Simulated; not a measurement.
**Single-point calculation of HfH4O4 (charge +1)**

The run: single-point calculation of HfH4O4, charge +1, multiplicity 2. Method and program: UKS B97/def2-mTZVPP.

The geometry comes from this level: r2SCAN-D4/def2-SVP. Figures and captions count atoms from 1; the log counts them from 0 in places.

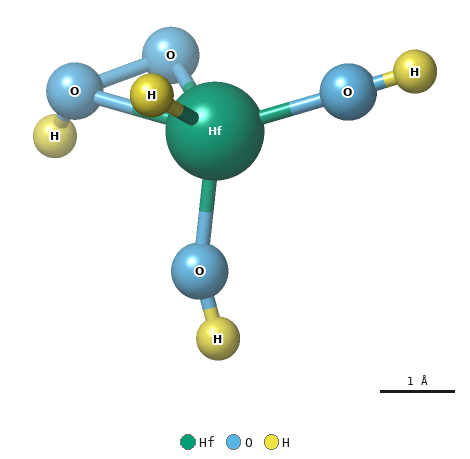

**Figure 1.** The input geometry (ball-and-stick view, seen at a tilt). Sticks mark near contacts.

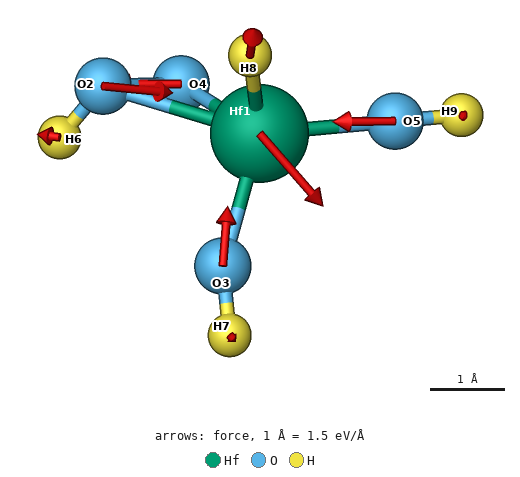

**Figure 2.** Forces on the atoms as red arrows (ball-and-stick view, seen at a tilt; atoms are numbered from 1 in the order of the input). The largest act on Hf1 (2.01 eV/Å); O2 (1.71 eV/Å); O4 (1.45 eV/Å); O5 (1.37 eV/Å), among others. The geometry is not a stationary point of this energy.

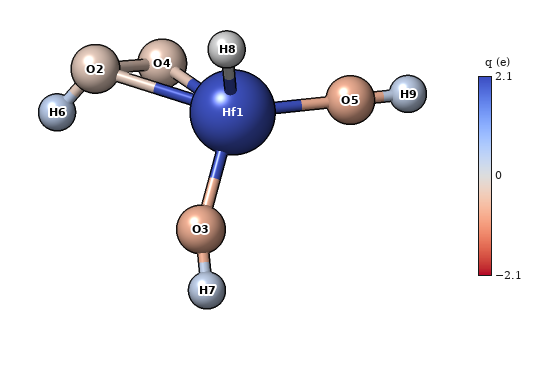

**Figure 3.** Mulliken charges, as the colour of each atom (ball-and-stick view, seen at a tilt; atoms are numbered from 1 in the order of the input). By element: Hf +2.01, O −0.74 to −0.28 and H +0.01 to +0.40 e.

The input and output of the run follow.

### Input
```yaml
crystal:
  periodic: [false, false, false]
  atoms:
    - {symbol: Hf, position_ang: [0.376090, 0.065492, 0.028771]}
    - {symbol: O, position_ang: [-0.719230, -1.948045, 0.188772]}
    - {symbol: O, position_ang: [-0.681521, 0.709511, -1.456819]}
    - {symbol: O, position_ang: [-0.747717, -1.017367, 1.342540]}
    - {symbol: O, position_ang: [1.164734, 1.476028, 1.067128]}
    - {symbol: H, position_ang: [-1.652846, -1.957603, -0.088980]}
    - {symbol: H, position_ang: [-1.110798, 1.337091, -2.040330]}
    - {symbol: H, position_ang: [1.853103, -0.839057, -0.660357]}
    - {symbol: H, position_ang: [1.518195, 2.173961, 1.619266]}
basis:
  gaussian: {orbitals: def2-mTZVPP}
total_charge: 1
magnetization: {spin_polarized: true, initial_magnetization: 1}
hamiltonian: {xc: {name: B97}, pseudopotentials: {relativity: none}}
scf: {omitted_lower_state_checks: [starts]}
output: {forces: true}
```

Run as:
```bash
dft run in.yaml --threads 4 --pin off --events-out ev --progress --plain --max-ram 3916MiB
```

### The program's output
```
Functional definition: B97
  name "B97"
  cite "Becke, J. Chem. Phys. 107, 8554 (1997) doi:10.1063/1.475007"
  parameter cx = 0.1943
  parameter cx0 = 0.8094
  parameter cx1 = 0.5073
  parameter cx2 = 0.7481
  parameter css0 = 0.1737
  parameter css1 = 2.3487
  parameter css2 = -2.4868
  parameter cos0 = 0.9454
  parameter cos1 = 0.7471
  parameter cos2 = -4.5961
  exchange = spin_sum(e_x_unif_s*poly(b97_u_x, cx0, cx1, cx2)) + cx*exact_x
  correlation = spin_sum(e_c_pw_same_spin*poly(b97_u_same, css0, css1, css2))
      + integral(e_c_pw_opposite_spin*poly(b97_u_opposite, cos0, cos1, cos2))
these checks for a lower state are left out or cut short: starts
1193 factors; their error is unknown
mean field evaluation 1: about -9525.2460 eV, gradient 9.0e1 eV
mean field evaluation 2: about -9297.4306 eV, gradient 2.3e2 eV
mean field evaluation 4: about -9547.2561 eV, gradient 3.7e1 eV
mean field evaluation 8: about -9552.6829 eV, gradient 2.7e0 eV
mean field evaluation 16: about -9552.7436 eV, gradient 1.2e-2 eV
mean field -9552.74358509 eV, -351.0568516697 hartree, gradient 9.8e-6 eV, S^2 0.760839; 0 other end points of the search recorded, 0 dependent functions left out
the calculation of the forces begins
reference -9552.74360883 eV, -351.0568525422 hartree; 24, 23 occupied and 128, 129 virtual orbitals, 1193 factors
Total energy: -9552.74360883 eV, -351.0568525422 hartree
Atom 0 at     0.376090     0.065492     0.028771 Å, force    -0.335299     1.969039    -0.217092 eV/Å
Atom 1 at    -0.719230    -1.948045     0.188772 Å, force     0.144155     1.319704     1.080245 eV/Å
Atom 2 at    -0.681521     0.709511    -1.456819 Å, force     0.631557    -0.639896     0.893484 eV/Å
Atom 3 at    -0.747717    -1.017367     1.342540 Å, force    -0.584520    -1.148642    -0.666985 eV/Å
Atom 4 at     1.164734     1.476028     1.067128 Å, force    -0.441284    -1.060813    -0.739582 eV/Å
Atom 5 at    -1.652846    -1.957603    -0.088980 Å, force    -0.326597    -0.396218     0.044336 eV/Å
Atom 6 at    -1.110798     1.337091    -2.040330 Å, force    -0.046405     0.190751     0.011779 eV/Å
Atom 7 at     1.853103    -0.839057    -0.660357 Å, force     0.973800    -0.368007    -0.505091 eV/Å
Atom 8 at     1.518195     2.173961     1.619266 Å, force    -0.015408     0.134081     0.098907 eV/Å
Dipole moment:    -0.149770    -0.070347    -0.225314 e Å
Checks for a lower state left out: starts
```

### Key numbers

| quantity | value |
| --- | --- |
| outcome | converged |
| total energy | −9552.7436 eV |
| ⟨S²⟩ | 0.761 |
| SCF solution under orbital rotations | stable |
| largest force (length of the vector) | 2.009 eV/Å |
| hardware | 4 threads of Arm Neoverse V2, 23 GiB of memory available, shared host |
| wall time | 7.5 s (CPU time 28 s) |
| peak memory | 0.6 GiB |
